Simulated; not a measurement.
# Electron bands of TiNCl, by shell

TiNCl, orthorhombic, space group Pmmn (No. 59); a = 3.258 Å, b = 3.937 Å and c = 7.803 Å. An LDA calculation by the program (a plane-wave cutoff of 870 eV and 12 × 8 × 4 k-points). The size of the dots shows how much of each state lies on each shell, as shares of the weight projected on atoms.

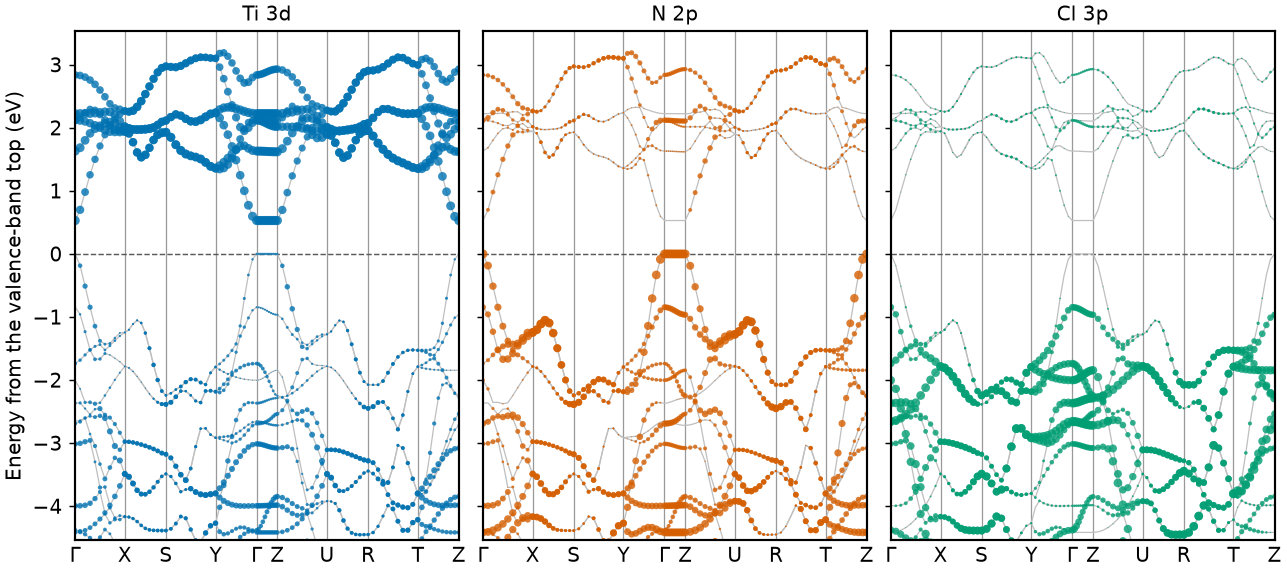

At the valence-band top, at Γ and Z, 94 % of the weight lies on N 2p and 6 % on Ti 3d. At the conduction-band bottom, at Γ and Z, nearly all of the weight lies on Ti 3d. Both band edges lie at Γ and Z on this path. The smallest gap on the path, 0.53 eV, is a vertical one to within 0.01 eV. LDA as a rule gives too small a gap, so the measured one is probably larger.

Cost of the run (SCF and bands, LDA, TiNCl, 6 atoms, k-mesh 12×8×4, cutoff 870 eV): 37 s of wall time on 4 threads of Arm Neoverse V2, shared host.
